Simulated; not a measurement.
**Vibrations at H_i in Li9S3N (Pm-3m)**

Aim: the vibrational modes that H_i brings to Li9S3N (Pm-3m) at charge −1. Model: a cell of 104 host atoms with 1 H put in, relaxed beforehand.

Program: an electronic-structure code. Level of theory: plane-wave PAW DFT, PBEsol; finite-displacement force constants among the atoms nearest to a defect, the others at rest. Results are calculated unless marked as measured.

## Step 1: The starting structure

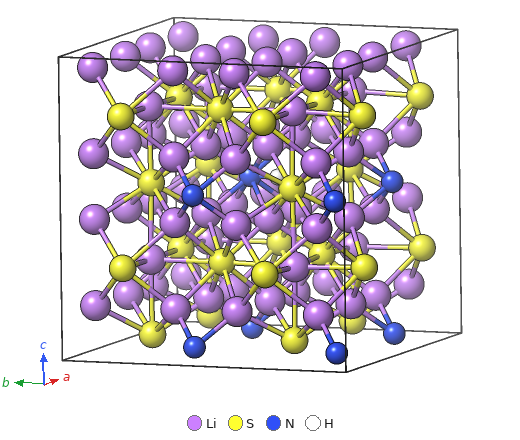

The starting structure, seen from a free direction (lithium purple, sulfur yellow, nitrogen blue, hydrogen white). Bonds to atoms that aren't drawn are left out.

The cell holds 105 atoms: 72 Li, 24 S, 8 N and 1 H. Its edges and angles: a = 10.909 Å, b = 10.909 Å, c = 10.909 Å, α = 90.0°, β = 90.0°, γ = 90.0°. It derives from Li9S3N (space group Pm-3m). Nearest the centre at fractional (0.446, 0.446, 0.446): H105 at 0.95 Å, N104 at 1.03 Å, Li3 at 1.20 Å, Li27 at 2.01 Å, Li19 at 2.13 Å, Li60 at 2.14 Å, Li44 at 2.63 Å, Li87 at 2.64 Å. The cell carries charge −1.

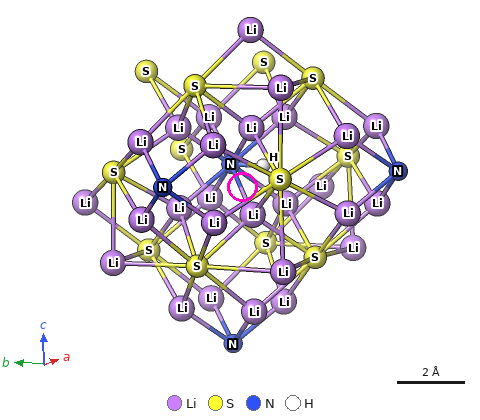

The atoms within 5 Å of the centre. A ring marks the centre wherever it is empty.

The cell's shortest repeat is 10.9 Å.

## Step 2: Vibrational modes, charge −1, moment 2

Displacing only the atoms next to the defect is far cheaper than the whole cell and serves for modes that stay there; each atom costs up to six self-consistent solves.

The 6 atoms nearest to the defect's light atom are displaced in turn, the others stay at rest.

phon.qm1_M2/input.yaml

```yaml
crystal:
  lattice:
    - [10.90945604, 0.0, 0.0]
    - [0.0, 10.90945604, 0.0]
    - [0.0, 0.0, 10.90945604]
  atoms:
    - { symbol: Li, position: [0.39202655997, 0.10932736675, 0.39158470169] }
    - { symbol: Li, position: [0.10727823095, 0.10673784745, 0.10682312966] }
    - { symbol: Li, position: [0.37911576554, 0.38838156129, 0.37867798883] }
    - { symbol: Li, position: [0.10764709196, 0.39322413501, 0.10718000406] }
    - { symbol: Li, position: [0.3922383905, 0.10823110887, 0.10735435168] }
    - { symbol: Li, position: [0.39171018489, 0.39249560727, 0.10701821986] }
    - { symbol: Li, position: [0.2433743524, 0.2436781919, 0.24285880201] }
    - { symbol: Li, position: [0.10748815973, 0.39249795717, 0.3912654404] }
    - { symbol: Li, position: [0.10780339905, 0.10823133652, 0.39178421416] }
    - { symbol: S, position: [0.24926975137, 0.2499544616, -0.00035655569] }
    - { symbol: S, position: [0.00012554374, 0.24995831239, 0.2488170517] }
    - { symbol: S, position: [0.2499705998, 0.00115297546, 0.24951063552] }
    - { symbol: "N", position: [7.186112e-05, -0.0004473685, -0.00038143877] }
    - { symbol: Li, position: [0.39213987466, 0.10815738013, 0.89196366043] }
    - { symbol: Li, position: [0.10777636204, 0.10815603015, 0.60763549512] }
    - { symbol: Li, position: [0.39167353705, 0.39251988965, 0.89227333973] }
    - { symbol: Li, position: [0.10748486832, 0.39253183513, 0.60806543222] }
    - { symbol: Li, position: [0.39204720841, 0.10926119539, 0.60769835211] }
    - { symbol: Li, position: [0.37924733247, 0.38853792371, 0.62050848417] }
    - { symbol: Li, position: [0.24353724353, 0.24381254422, 0.75616984602] }
    - { symbol: Li, position: [0.10768115503, 0.39319276946, 0.89203833199] }
    - { symbol: Li, position: [0.10731886077, 0.10677424306, 0.89236197298] }
    - { symbol: S, position: [0.25022428427, 0.25228163667, 0.49969252011] }
    - { symbol: S, position: [9.899018e-05, 0.24999018363, 0.75045606724] }
    - { symbol: S, position: [0.25001182972, 0.00107685666, 0.74974877787] }
    - { symbol: "N", position: [9.605114e-05, 0.00037982201, 0.49966290286] }
    - { symbol: Li, position: [0.38789843735, 0.6103693822, 0.38742248505] }
    - { symbol: Li, position: [0.10768836576, 0.60950118568, 0.10723072846] }
    - { symbol: Li, position: [0.39205652057, 0.89295942155, 0.39158002335] }
    - { symbol: Li, position: [0.10790557295, 0.89204487708, 0.10743800566] }
    - { symbol: Li, position: [0.39204196039, 0.60908234923, 0.1071919604] }
    - { symbol: Li, position: [0.39191984224, 0.89244613756, 0.10758336873] }
    - { symbol: Li, position: [0.24776666739, 0.75277212587, 0.24727701344] }
    - { symbol: Li, position: [0.10803356768, 0.89244135385, 0.39145035782] }
    - { symbol: Li, position: [0.10766408771, 0.60907679235, 0.39156940288] }
    - { symbol: S, position: [0.25004992282, 0.75099523494, -0.00036132851] }
    - { symbol: S, position: [8.093179e-05, 0.75099438079, 0.24958849599] }
    - { symbol: S, position: [0.24874027408, 0.50181514065, 0.24827564471] }
    - { symbol: "N", position: [9.004918e-05, 0.50113159984, -0.0003665534] }
    - { symbol: Li, position: [0.39208771502, 0.60909758738, 0.89206080484] }
    - { symbol: Li, position: [0.10770370909, 0.60909339547, 0.60767534638] }
    - { symbol: Li, position: [0.39201433093, 0.89236979196, 0.89169117959] }
    - { symbol: Li, position: [0.1080669694, 0.89237141152, 0.6077516287] }
    - { symbol: Li, position: [0.38794695145, 0.6105124279, 0.6118028279] }
    - { symbol: Li, position: [0.3920805004, 0.89289264136, 0.60765625916] }
    - { symbol: Li, position: [0.24781561428, 0.75276729592, 0.75206597279] }
    - { symbol: Li, position: [0.10789791374, 0.89205031604, 0.89183867131] }
    - { symbol: Li, position: [0.10771620205, 0.60946260521, 0.89202520318] }
    - { symbol: S, position: [0.25109247239, 0.74925924346, 0.49959705604] }
    - { symbol: S, position: [0.00010124851, 0.75097883827, 0.74969641342] }
    - { symbol: S, position: [0.24879065412, 0.50186016215, 0.75097269709] }
    - { symbol: "N", position: [0.00012409031, 0.50067739321, 0.49963656013] }
    - { symbol: Li, position: [0.89240613142, 0.10816495792, 0.39167519306] }
    - { symbol: Li, position: [0.6080714948, 0.10817215034, 0.10733734618] }
    - { symbol: Li, position: [0.89273584698, 0.39252214867, 0.39120999929] }
    - { symbol: Li, position: [0.6085059228, 0.39252115674, 0.10703026573] }
    - { symbol: Li, position: [0.89281399973, 0.10677832284, 0.10687532736] }
    - { symbol: Li, position: [0.89249496727, 0.39319439008, 0.10722784832] }
    - { symbol: Li, position: [0.75659406773, 0.24383446179, 0.24312693107] }
    - { symbol: Li, position: [0.6209474348, 0.38855754992, 0.37877409377] }
    - { symbol: Li, position: [0.60813656764, 0.10927389905, 0.39157314055] }
    - { symbol: S, position: [0.75091047841, 0.24998853165, -0.00035478854] }
    - { symbol: S, position: [0.50010773871, 0.25228532879, 0.249771725] }
    - { symbol: S, position: [0.75019990478, 0.00106659667, 0.24955308254] }
    - { symbol: "N", position: [0.50011934504, 0.0003826329, -0.00035009104] }
    - { symbol: Li, position: [0.8928503457, 0.10680641517, 0.89239817685] }
    - { symbol: Li, position: [0.60816054596, 0.10931782225, 0.60767716938] }
    - { symbol: Li, position: [0.8925248307, 0.39320382903, 0.89207628183] }
    - { symbol: Li, position: [0.62090768499, 0.38843444306, 0.62044679359] }
    - { symbol: Li, position: [0.8923824345, 0.10825656782, 0.60754172649] }
    - { symbol: Li, position: [0.89272349121, 0.39248696653, 0.60800001449] }
    - { symbol: Li, position: [0.75669297055, 0.24393213777, 0.75623638101] }
    - { symbol: Li, position: [0.60847376287, 0.39250709936, 0.89227353132] }
    - { symbol: Li, position: [0.60800346624, 0.10824754078, 0.89195544153] }
    - { symbol: S, position: [0.74997013301, 0.25228186563, 0.49959429201] }
    - { symbol: S, position: [0.50007233636, 0.25227625914, 0.74952426205] }
    - { symbol: S, position: [0.75019524384, 0.00116345754, 0.74974254753] }
    - { symbol: "N", position: [0.50009192621, 0.00113350307, 0.49963645801] }
    - { symbol: Li, position: [0.89252142559, 0.60910061868, 0.39162793726] }
    - { symbol: Li, position: [0.6081486132, 0.60908506637, 0.10722614259] }
    - { symbol: Li, position: [0.89212744319, 0.89237187101, 0.39156241813] }
    - { symbol: Li, position: [0.608210317, 0.89238056761, 0.10760108237] }
    - { symbol: Li, position: [0.89247128182, 0.60945537091, 0.10725148151] }
    - { symbol: Li, position: [0.89229586457, 0.89205833371, 0.10743487574] }
    - { symbol: Li, position: [0.75248780399, 0.75277049025, 0.24732156012] }
    - { symbol: Li, position: [0.60813138562, 0.89289700279, 0.39163260133] }
    - { symbol: Li, position: [0.61227360609, 0.61052677606, 0.38748904739] }
    - { symbol: S, position: [0.7501544963, 0.75098119416, -0.00036452328] }
    - { symbol: S, position: [0.50008012569, 0.74926143703, 0.25062963487] }
    - { symbol: S, position: [0.75142579039, 0.50186510219, 0.24832975702] }
    - { symbol: "N", position: [0.50009561074, 0.50067440528, -0.000345801] }
    - { symbol: Li, position: [0.8924804569, 0.60945493038, 0.89202155517] }
    - { symbol: Li, position: [0.61231217248, 0.61041087101, 0.61187619075] }
    - { symbol: Li, position: [0.89230624622, 0.89207841782, 0.89183639316] }
    - { symbol: Li, position: [0.60813646376, 0.89292900801, 0.60768694016] }
    - { symbol: Li, position: [0.89254321796, 0.60906530558, 0.60772425522] }
    - { symbol: Li, position: [0.89216242375, 0.8924524757, 0.60784339953] }
    - { symbol: Li, position: [0.7524094944, 0.75277192309, 0.751964105] }
    - { symbol: Li, position: [0.60828253941, 0.8924466986, 0.89170872759] }
    - { symbol: Li, position: [0.60817706133, 0.60906962384, 0.89206830507] }
    - { symbol: S, position: [0.74911671202, 0.74926290973, 0.49969558245] }
    - { symbol: S, position: [0.50014065246, 0.74926254737, 0.74866100876] }
    - { symbol: S, position: [0.75142356761, 0.5017491667, 0.75096506556] }
    - { symbol: "N", position: [0.5001097377, 0.50095794309, 0.49964550564] }
    - { symbol: H, position: [0.49996900728, 0.40433411065, 0.49950619406] }
  host:
    repeats: [2, 2, 2]
    atoms:
      - { symbol: Li, position: [0.78303726, 0.21696274, 0.78303726] }
      - { symbol: Li, position: [0.21696274, 0.21696274, 0.21696274] }
      # ... 11 more atoms of the perfect host
total_charge: -1
basis:
  ecutwfc: 420
  xc_grid: 2
hamiltonian:
  xc: pbesol
kpoints:
  mp_grid: { grid: [1, 1, 1] }
magnetization:
  spin_polarized: true
  initial_magnetization: 2
  spin_locking: { lock_magnetization: hard }
scf:
  occupations: { method: fermi_dirac, width: 0.01 }
  max_iter: 100
output: {}
checkpoint:
  read: "../qm1_M2.relax_smeared.run"
  write: "../phon.qm1_M2.run"
  compress: false
  write_wavefunctions: false
  write_every: 100000
phonons:
  supercell: [1, 1, 1]
  displaced_sites: [2, 18, 59, 68, 103, 104]
```

Command:

```bash
> dft run input.yaml --threads 4 --pin off --max-ram 7536MiB --backend cpu --events-out ev --progress --plain --runs-dir out
```

Numbers of over 12 decimals in the logs are rounded to 6 here.

The program printed:

```text
[... repeated set-up lines and file paths are left out, and long positions are rounded to six places ...]
Engine: dft, aarch64-unknown-linux-gnu
Pseudopotentials: kind: paw
Pseudopotential: Li, paw, valence charge 3, recommended cutoff 420 eV (normal), Li.paw
Pseudopotential: S, paw, valence charge 6, recommended cutoff 420 eV (normal), S.paw
Pseudopotential: N, paw, valence charge 5, recommended cutoff 420 eV (normal), N.paw
Pseudopotential: H, paw, valence charge 1, recommended cutoff 420 eV (normal), H.paw
Functional definition: PBEsol
  exchange = pbesol_x
  correlation = pbesol_c
Crystal: 105 atoms, lattice volume = 1298.402 Å³
Basis set: ecut = 420 eV, 25413 PW (Γ), exchange–correlation on 150×150×150 points (8 copies of the dense FFT grid, shifted against one another)
Bands: 307, of which v1, the nominal top of the filled ones, is band 201 counted from 1 (200 counted from 0)
Symmetry: 1 space group operations
k-points: 1
Non-local potential: Li, projectors of the file, l = 0: 3, l = 1: 2, l = 2: 1
Non-local potential: S, projectors of the file, l = 0: 2, l = 1: 2, l = 2: 2
Non-local potential: N, projectors of the file, l = 0: 2, l = 1: 2, l = 2: 1
Non-local potential: H, projectors of the file, l = 0: 2, l = 1: 1
PAW form: soft (Blöchl's): semilocal exchange-correlation on the pseudo side does not see the compensation charge
PAW frozen core: S, regenerated for the run's functional, and the local potential with it (the file was generated under x = pbe(κ = 0.804, μ = 0.219515), c = pbe(β = 0.066725))
PAW frozen core: N, regenerated for the run's functional, and the local potential with it (the file was generated under x = pbe(κ = 0.804, μ = 0.219515), c = pbe(β = 0.066725))
PAW one-centre angular grid: Li, 110 points (default); XC on 64 Gauss nodes
PAW one-centre angular grid: S, 110 points (default); XC on 64 Gauss nodes
PAW one-centre angular grid: N, 110 points (default); XC on 64 Gauss nodes
PAW one-centre angular grid: H, 110 points (default); XC on 64 Gauss nodes
Initial density: read from a saved state, or passed on in memory by an earlier SCF of this step, an earlier step, the calling program or the single point that the run made first
Starting moments: Σ|m| = 2 μB on 105 of 105 sites; this step starts from the density that it was given
Initial wavefunctions: those read from a saved state, or passed on in memory by an earlier step or the calling program
Functional: x = pbesol(κ = 0.804, μ = 0.123457), c = pbesol(β = 0.046)
iter 1 solved again at ethr=2.93e-12 eV; its pass at ethr=3.10e-3 eV (dr2=1.18e-8 eV) is discarded
[...]
E_kinetic    = 5284.313378
  E_local      = -12741.832479  (includes V_loc(G=0)·N_el)
  E_nonlocal   = -1331.796172
  E_hartree    = 3869.837181
  E_xc         = -3619.573066
  E_vxc        = -3792.585719  (∫ρ·V_xc dr)
  E_paw        = -16412.128300  (= ΣΔE_a)
  E_vpaw       = -1114.077030  (= ΣTr[D̂ρ^β])
  E_aug_tail   = 0.000877  (compensation charges beyond the density's cutoff)
  E_ewald      = -14051.013470
  E_core_change = 1.711574  (= ΣΔE_core)
  E_smearing   = -0.000000  (= −TS)
  E_closure    = -0.000000  (closes the sum)
  E_deformation_potential = -14.067355  (in the stress; not in F)
  Σ components = -39000.480476   (vs F -39000.480476, Δ=0.00e0)
--- Forces (eV/Å), atoms counted from 1 ---
  atom   1  Li    -0.00117084     0.00134430    -0.00069951
  atom   2  Li     0.00046306     0.00151484     0.00059439
  atom   3  Li    -0.00017891     0.00060406     0.00015333
  [... 15 atoms left out ...]
  atom  19  Li    -0.00097692    -0.00029188     0.00103978
  [... 3 atoms left out ...]
  atom  23  S      0.00148063    -0.00172976     0.00026223
  [... 3 atoms left out ...]
  atom  27  Li    -0.00000212     0.00212319     0.00014277
  [... 16 atoms left out ...]
  atom  44  Li    -0.00048251    -0.00041783    -0.00068988
  [... 15 atoms left out ...]
  atom  60  Li     0.00072911    -0.00001576    -0.00048939
  [... 8 atoms left out ...]
  atom  69  Li     0.00082519     0.00105800     0.00087959
  [... 17 atoms left out ...]
  atom  87  Li    -0.00061092    -0.00062162     0.00019241
  [... 16 atoms left out ...]
  atom 104  N     -0.00088814    -0.00007670    -0.00069941
  atom 105  H      0.00181727    -0.00242760     0.00196320
  max |Σ_I F_I| component: 1.59e-5 eV/Å
--- Band table (eV) ---
  k-point 0 ↑: bands = ["-41.6547", "-41.6539", "-41.6535", "-41.6529", [... 299 left out ...] "11.3463", "11.3485", "11.3487", "11.3569"]
  k-point 0 ↓: bands = ["-41.6549", "-41.6541", "-41.6537", "-41.6531", [... 299 left out ...] "11.3667", "11.3724", "11.3725", "11.3839"]
--- Phonons: 36 displaced members + reference (amplitude 0.0025 Å, Σ member SCF iterations 219) ---
  symmetry images taken by strict's conditions (phonons.symmetry_images: auto; settled by no image being taken that strict refuses)
  force constants formed among 6 of 105 sites (Li 2, Li 18, Li 59, Li 68, N 103, H 104); the other 99 at rest. The modes move the named sites alone.
  the frequencies, the zero-point energy and the sums are of the block with the acoustic sum rule laid on its rows. Row sums over every site: 1.4e-4 eV/Å² at the most
  transpose residual: 2.0e-4 eV/Å²
  largest component of a force at the reference: 2.4e-3 eV/Å on a named site, 2.4e-3 eV/Å on a site at rest
  frequencies among the named sites at Γ of the cell (cm⁻¹): 255.66 277.20 277.52 307.07 329.52 330.18 344.38 355.29 355.56 388.51 391.96 391.97 394.05 400.93 477.97 959.56 960.55 2950.31
  unstable modes among the named sites: 0
  frequencies as built, with no sum rule (cm⁻¹): 255.66 277.19 277.52 307.07 329.51 330.18 344.38 355.29 355.55 388.51 391.96 391.97 394.05 400.93 477.97 959.55 960.55 2950.31
  zero-point energy: 0.629108 eV/cell   skipped modes (ω ≤ 0): 0
  not written: the harmonic force-constant file, the file of eigenvectors (these modes' are written with the force constants), the density of states and the dispersion, which are of every site
[key lines of the parts left out:]
SCF converged after 5 iterations
Magnetization: 2.0000 μB (202.0000 up, 200.0000 down)
Free energy (F): -39000.480476 eV
Fermi energy:    6.013635 (↑ 6.168986, ↓ 4.899753) eV
```

The job ended after 7.9 min (4 threads of Arm Neoverse V2, shared host; peak memory 2.6 GiB).

The column dr2 measures how far the density is from self-consistency, as an energy; F and HF (Harris–Foulkes) agree once it is small.

Frequencies (cm⁻¹): 256, 277, 278, 307, 330, 330, 344, 355, 356, 389, 392, 392, 394, 401, 478, 960, 961, 2950.

The highest modes, neighbours within 0.3 cm⁻¹ together, with the atoms that hold the largest share of the mass-weighted motion:

```tsv
mode (cm⁻¹)	modes	mostly on	share
2950	1	H105	0.93
961	1	H105	0.91
960	1	H105	0.91
478	1	4 Li atoms	1.00
401	1	4 Li atoms	1.00
394	1	4 Li atoms	1.00
392	2	4 Li atoms	0.82
389	1	4 Li atoms	1.00
355	2	4 Li atoms	0.64
344	1	4 Li atoms	1.00
```

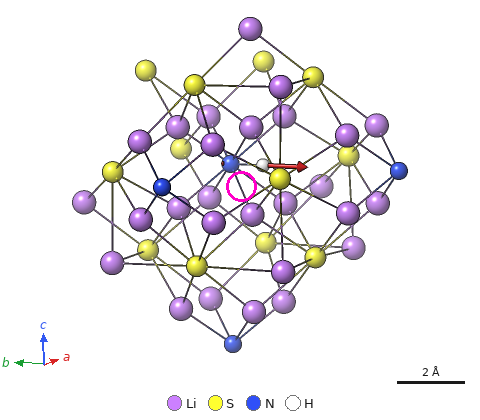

Displacements in the mode at 2950 cm⁻¹; arrows are exaggerated. A ring marks the centre wherever it is empty.

The same force constants with one atom's mass changed (harmonic; one of equivalent atoms and modes; a selection: the three modes with most weight on each atom were tried, and rows pass where the shift fits the atom's share). 0.113 u is the muon, whose zero-point motion makes the harmonic value poor.

```tsv
atom	mass (u)	new mass (u)	mode (cm⁻¹)	with the new mass (cm⁻¹)	old over new
H105	1.008	0.113	2950	8533	0.346
H105	1.008	0.113	961	2756	0.349
H105	1.008	0.113	960	2753	0.349
H105	1.008	2.014	2950	2156	1.368
H105	1.008	2.014	961	715	1.344
H105	1.008	3.016	2950	1818	1.623
H105	1.008	3.016	961	618	1.555
Li3	6.940	6.015	330	337	0.979
N104	14.007	15.000	307	297	1.033
N104	14.007	15.000	278	273	1.016
```

## Step 3: What came out

```yaml
atoms_displaced: 6
highest_modes: 2950, 961, 960, 478 cm⁻¹
highest_mode_lies_on: H105, share 0.93
```

What this shows: The highest mode among the displaced atoms lies at 2950 cm⁻¹, with a share of 0.93 on H105. More than 3 % above the host's highest zone-centre mode (586 cm⁻¹, from a linear-response run of the host's unit cell, which may be at another functional or a lower cutoff, so it is good to some per cent) lie 2950 cm⁻¹ (H105), 961 cm⁻¹ (H105), 960 cm⁻¹ (H105). A mode above the host's spectrum can't spread into the crystal, and holding atoms can only lower the highest mode, so that one is local unless the host has higher modes off the zone centre. In the relaxed cell the nearest neighbours of H105 are N104 at 1.05 Å, Li3 at 1.87 Å and Li60 at 1.87 Å. Whether the electrons beyond those of H⁺ bind to the hydrogen or fill the cell's lowest conduction state wasn't tested here; in the second case these are the modes of H⁺ beside free electrons. Deuterium moves the 2950 cm⁻¹ mode to 2156 cm⁻¹, a ratio of 1.368 against √2 = 1.414 for a hydrogen on a fixed wall. These values are harmonic: anharmonicity lowers a free stretch of hydrogen by some per cent, and for hydrogen in a short hydrogen bond or a bridge it is much larger. Limits: harmonic modes at zero temperature, the far atoms held, one cell of 105 atoms sampled at the zone centre, and PBEsol's own bond lengths, which move frequencies by a few per cent.

[Logs are printed without paths, hosts, clocks, repeated set-up lines and the standing remarks that a program may print on its own settings, such as how far it seeks lower states.]

[Hosts, paths, dates, database ids (printed as entryN), source tags and the programs' standing remarks are cut or masked in the printed files.]

[For some hosts the program warned that the k-mesh of the response run may be too coarse for force constants and the static dielectric constant; such warnings are not shown here.]
